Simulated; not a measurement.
# I_N in GaN (F-43m): charge-transition levels and formation energies, part 2 of 2

Wanted: the transition levels of a substitutional impurity in GaN (F-43m), from a cell of 54 host atoms with 1 N taken out and 1 I put in.

Place-levels on r2SCAN runs: charge-transition levels and formation energies with image-charge correction and potential alignment at the atomic sites; PAW set soft_1.

So far: The starting structure; Charge states.

## 3. Levels against the band edges, r2SCAN

A charged cell interacts with its images and the background, and its potential has another zero than the host's. place-levels removes the first by a point-charge model, screened by the static dielectric constant since the ions have relaxed around the charge, and the second by comparing potentials at atoms far from the defect.

The host is a run of the defect-free crystal in the same cutoffs, grids and k-points, so that basis and sampling errors cancel in part in the differences. The host is run in a cell of 2 atoms on a matching mesh. Its band edges are searched through the zone by a band path, so the gap is smaller than, or equal to, that on the mesh. Chemical potentials are energies per atom of N (N2 molecule) and I (solid I2 (Cmce)), run with the same functional and cutoff.

Contents of levels.point.yaml:

```yaml
host:
  run: host.point.run
states: [qm1_M1.point.run, q0.point.run, qp1_M1.point.run, qp2.point.run, q0_M2.point.run]
geometry_from:
  qm1_M1.point.run: qm1_M1.relax.run
  q0.point.run: q0.relax.run
  qp1_M1.point.run: qp1_M1.relax.run
  qp2.point.run: qp2.relax.run
  q0_M2.point.run: q0_M2.relax.run
  host.point.run: host.relax.run
chemical_potentials:
  "N":
    energy: -384.814403
    dataset: "<sha256 of the dataset>"
  I:
    energy: -7528.116164
    dataset: "<sha256 of the dataset>"
epsilon: 6.0
static_epsilon: 10.56
vertical:
  - { from: qm1_M1.point.run, to: qm1_M1.point_neutral.run }
  - { from: qp1_M1.point.run, to: qp1_M1.point_neutral.run }
  - { from: qp2.point.run, to: qp2.point_neutral.run }
```

On the command line:

```sh
$ dft place-levels levels.point.yaml -- --threads 4 --pin off --max-ram 15073MiB
```

The log of the run:

```text
[... repeated set-up lines and file paths are left out, and long positions are rounded to six places ...]
(+2/+1) 2.520 eV above the valence edge, in the conduction band
(+1/0) 2.558 eV above the valence edge (+2.800 eV without the band-filling correction), in the conduction band; not on the lower envelope
(0/-1) 2.538 eV above the valence edge (+3.386 eV without the band-filling correction), in the conduction band; not on the lower envelope
(+1/-1) 2.548 eV above the valence edge (+3.093 eV without the band-filling correction), in the conduction band: charges between them are lowest nowhere
formation energy of charge +2: +4.057 eV with the Fermi level at the valence edge
formation energy of charge +1: +6.577 eV with the Fermi level at the valence edge
formation energy of charge 0: +9.135 eV with the Fermi level at the valence edge
formation energy of charge -1: +11.673 eV with the Fermi level at the valence edge
vertical -1 to 0: no energy, since no alignment is typed
  the change from vertical[0].from (qm1_M1.point.run) to vertical[0].to (qm1_M1.point_neutral.run): by its spins about the atoms it stands at 0.847 0.278 0.277, with an rms radius of about 3.0 Å (1.9 1.7 1.7 Å across the planes of the cell's vectors); [...]
vertical +1 to 0: no energy, since no alignment is typed
  the change from vertical[1].from (qp1_M1.point.run) to vertical[1].to (qp1_M1.point_neutral.run): by its potential at epsilon 6 it stands at 0.251 0.051 0.250, with an rms radius of about 4.3 Å (2.2 2.9 2.2 Å across the planes of the cell's vectors); [...]
vertical +2 to 0: no energy, since no alignment is typed
  the change from vertical[2].from (qp2.point.run) to vertical[2].to (qp2.point_neutral.run): by its potential at epsilon 6 it stands at 0.248 0.248 0.247, with an rms radius of about 4.1 Å (2.4 2.4 2.4 Å across the planes of the cell's vectors); [...]
  edges by r2scan, gap 2.168 eV; the host is sampled to repeats of 19.08 Å
  the defect's cells are sampled to repeats of 19.08 Å, like sampling
  charge +2: -119920.3030 eV with its correction of +1.950 eV, at epsilon 10.56, aligned at sites: +0.5115 eV, mean over 19 atomic sites at or beyond 4.77 Å from the defect at [0.4167, 0.4167, 0.4167], with +0.000000 for the charge's moments and without [...]
  charge +1: -119908.3329 eV with its correction of +0.818 eV, at epsilon 10.56, aligned at sites: +0.5867 eV, mean over 19 atomic sites at or beyond 4.77 Å from the defect at [0.4167, 0.4167, 0.4167], with +0.000000 for the charge's moments and without [...]
  charge 0: +0.000 eV for its dipole among its images, +0.000 omitted
  charge -1: -119883.2477 eV with its correction of -0.521 eV, at epsilon 10.56, aligned at sites: +0.7531 eV, mean over 19 atomic sites at or beyond 4.77 Å from the defect at [0.4167, 0.4167, 0.4167], with +0.000000 for the charge's moments and without [...]
  charge 0: states[4] (q0_M2.point.run) stands 0.237 eV higher, with a moment of 2.00 μB against 0.00
  of states[3] (qp2.point.run): it parts from the run at its places by a charge that spreads by about 2.4 Å along one vector (1.3 Å or more is wide), by its potential at epsilon 6, taken for that of held ions (one typed too small widens it), where the cell [...]
  of states[2] (qp1_M1.point.run): it parts from the run at its places by a charge that spreads by about 2.9 Å along one vector (1.3 Å or more is wide), by its potential at epsilon 6, taken for that of held ions (one typed too small widens it), where the cell [...]
  of states[1] (q0.point.run): a band-filling correction moves a carrier to the host's band edge, which changes its energy by -0.243 eV
  of states[0] (qm1_M1.point.run): it parts from the run at its places by a charge that spreads by about 1.9 Å along one vector (1.3 Å or more is wide), by the spins about the atoms, where the cell does not tell a trapped carrier from a band state. [...]
  of states[4] (q0_M2.point.run): stability_check_not_made
  of vertical[0].from (qm1_M1.point.run): stability_check_not_made; [...]
  of vertical[1].from (qp1_M1.point.run): stability_check_not_made; [...]
  of vertical[2].from (qp2.point.run): it parts from the run at its places by a charge that spreads by about 2.4 Å along one vector (1.3 Å or more is wide), by its potential at epsilon 6, taken for that of held ions (one typed too small widens it), where the [...]
```

Run time: 0.43 s. Hardware: 4 threads of Arm Neoverse V2, shared host.

Levels between the charges placed, in eV above the valence top:

```tsv
	gap (eV)	(+2/+1)	(+1/0)	(0/−1)
r2SCAN	2.17	2.52	2.56	2.54
```

Corrections by state:

```tsv
charge	moment (μB)	image terms and alignment (eV)	band filling (eV)	ε used	over the lowest of its charge, as the program ranks them, band filling apart (eV)
+2	0.0	1.950	-	10.56	0.000
+1	1.0	0.818	-	10.56	0.000
0	0.0	0.000	-0.243	-	0.000
−1	1.0	-0.521	-1.090	10.56	0.000
0	2.0	0.000	-	-	0.237
```

The charged structures listed were also run neutral, and place-levels reads from each pair, by the potential or the spins, how wide the charge is by which they differ; that can be the carrier of either run.

```tsv
charge	rms radius (Å)	spread where it is widest against the cell (Å)	wide from (Å)	reading
+2	4.1	2.40	1.35	wide
+1	4.3	2.92	1.35	wide
−1	3.0	1.85	1.35	wide
```

The neutral runs of these pairs need not share the spin of the lowest neutral state, and very wide values only mean spread over the cell.

From the program's caveats on the states, each cut to its opening words:

- charge +2: it parts from the run at its places by a charge that spreads by about 2.4 Å along one vector (1.3 Å or more is wide), by its potential at epsilon 6, taken for [...]
- charge +2: its alignment with the host at atomic sites is doubtful: the mean over the far sites moves by -0.1727 eV from their farther parts to their nearer, more than [...]
- charge +1 (1 μB): it parts from the run at its places by a charge that spreads by about 2.9 Å along one vector (1.3 Å or more is wide), by its potential at epsilon 6, taken for [...]
- charge +1 (1 μB): its alignment with the host at atomic sites is doubtful: the mean over the far sites moves by -0.0902 eV from their farther parts to their nearer, more than [...]
- charge +1 (1 μB), −1 (1 μB), 0 (2 μB): flagged: stability check not made
- charge 0: a band-filling correction moves a carrier to the host's band edge, which changes its energy by -0.243 eV
- charge −1 (1 μB): it parts from the run at its places by a charge that spreads by about 1.9 Å along one vector (1.3 Å or more is wide), by the spins about the atoms, where the [...]
- charge −1 (1 μB): a band-filling correction moves a carrier to the host's band edge, which changes its energy by -1.090 eV
- charge −1 (1 μB): its alignment with the host at atomic sites is doubtful: the mean over the far sites moves by +0.0992 eV from their farther parts to their nearer, more than [...]

The host's formation energy from the elements is -0.646 eV per atom; it sets how far the chemical potentials can move.

Limit set by the element alone; other compounds of these elements are not counted. Chemical potentials from the elements' reference states: Ga 0.00 eV, N -1.29 eV, I 0.00 eV. Formation energy by charge state (Ga-rich; gap 2.17 eV):

```tsv
charge	at valence top (eV)	at conduction bottom (eV)	correction included (eV)
+2	2.77	7.10	1.95
+1	5.29	7.45	0.82
0	7.84	7.84	-0.24
−1	10.38	8.21	-1.61
```

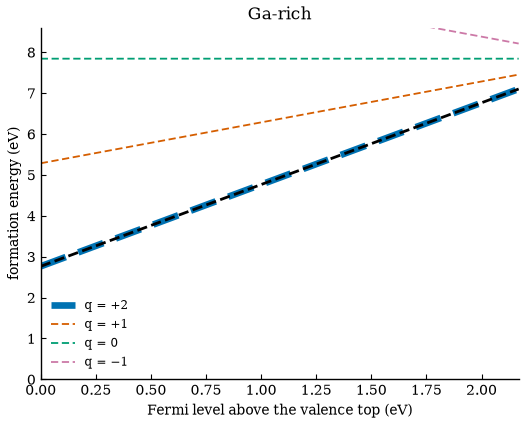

Formation energy against Fermi level; the thick line follows the lowest charge state.

Limit set by the element alone; other compounds of these elements are not counted. Chemical potentials from the elements' reference states: N 0.00 eV, Ga -1.29 eV, I 0.00 eV. Formation energy by charge state (N-rich; gap 2.17 eV):

```tsv
charge	at valence top (eV)	at conduction bottom (eV)	correction included (eV)
+2	4.06	8.39	1.95
+1	6.58	8.75	0.82
0	9.13	9.13	-0.24
−1	11.67	9.50	-1.61
```

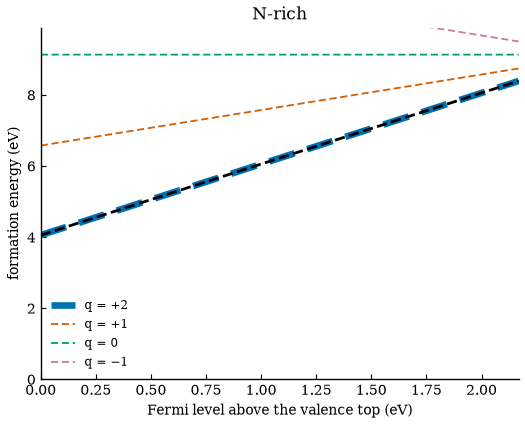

Formation energy against Fermi level; the thick line follows the lowest charge state.

## 4. Summary of results

```yaml
gap_of_the_host: 2.17 eV (r2SCAN)
level_plus_2_plus_1: 2.52 eV above the valence top, past the conduction bottom
level_plus_1_over_0: 2.56 eV above the valence top, past the conduction bottom, not a change between lowest states (2.80 eV above the valence top without the band-filling term)
level_0_minus_1: 2.54 eV above the valence top, past the conduction bottom, not a change between lowest states (3.39 eV above the valence top without the band-filling term)
lowest_of_the_charges_placed_just_above_the_valence_top_0p02_ev: +2
lowest_of_the_charges_placed_just_below_the_conduction_bottom_0p02_ev: +2
lowest_formation_energy_at_mid_gap_of_the_charges_run_ga_rich: 4.93 eV
lowest_formation_energy_at_mid_gap_of_the_charges_run_n_rich: 6.22 eV
```

What this shows: Of the charges placed (−1, 0, +1 and +2), +2 is the lowest from 0.02 eV above the valence top to 0.02 eV below the conduction bottom, a gap of 2.17 eV. Charges above +2 were not placed, so these runs say nothing of levels that involve them. States placed: +2 at 0 μB; +1 at 1 μB; 0 at 0 μB and 2 μB; −1 at 1 μB. Other spin states or structures, where not listed, weren't placed. The program finds carriers beyond a band edge of the host and adds a band-filling term at charge −1 (-1.09 eV) and 0 (-0.24 eV); steps to such a charge show no bound level, and a defect level inside a band would be read the same way. Corrections reach 1.9 eV, so the cell is small for these charges and their levels are rough. I is taken at its element; compounds, which aren't counted here, bound the chemical potentials and would shift these formation energies. The program doubts the alignment of potentials for at least one state, a sign that the cell is small. What this leaves open: r2SCAN makes the gap too small and tends to spread out bound carriers; where a gas molecule sets a chemical potential or the host's formation energy, its binding is uncorrected; spin–orbit coupling, which can matter with heavy atoms, is left out.

[Logs are printed without paths, hosts, clocks, repeated set-up lines and the standing remarks that a program may print on its own settings, such as how far it seeks lower states.]

[Hosts, paths, dates, database ids (printed as entryN), source tags and the programs' standing remarks are cut or masked in the printed files.]

[Where a table of states has a column of steps, it counts the stored structures, which are thinned; the runs took as many ionic steps or more.]

[A defect's name tells the site on which it was built; relaxed atoms can leave that site.]

[For some hosts the program warned that the k-mesh of the response run may be too coarse for force constants and the static dielectric constant; such warnings are not shown here.]
